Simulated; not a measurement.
# Pt on the Ga site in GaN: how the atoms around it move

Pt on the Ga site in GaN, a crystal with space group P6₃mc: charge state +1, in a supercell of 72 atoms. The atoms were relaxed with r²SCAN.

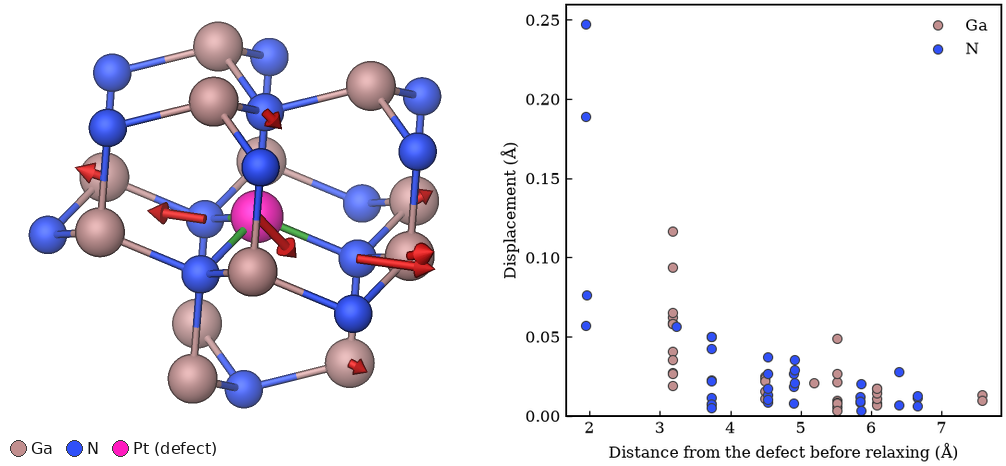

Left: the surroundings of the defect before relaxing, with arrows 6 times as long as the displacements. Right: how far each other atom moves.

The nearest neighbours of the Pt atom are four N. Their distance from it grows from 1.95 to 2.04 Å on average. Pt itself leaves the site's centre by 0.21 Å. The largest displacement of another atom is 0.25 Å; beyond 4.8 Å, half the shortest distance between a defect and its periodic image, no atom moves by more than 0.05 Å.

Cost of the run (relaxation of atoms, r2SCAN, Ga35PtN36, 72 atoms, charge +1, k-mesh 1×1×1, cutoff 500 eV): 5.2 min of wall time on 4 threads of Intel Xeon Platinum 8259CL at 2.50GHz (Skylake/Cascade Lake), shared host.
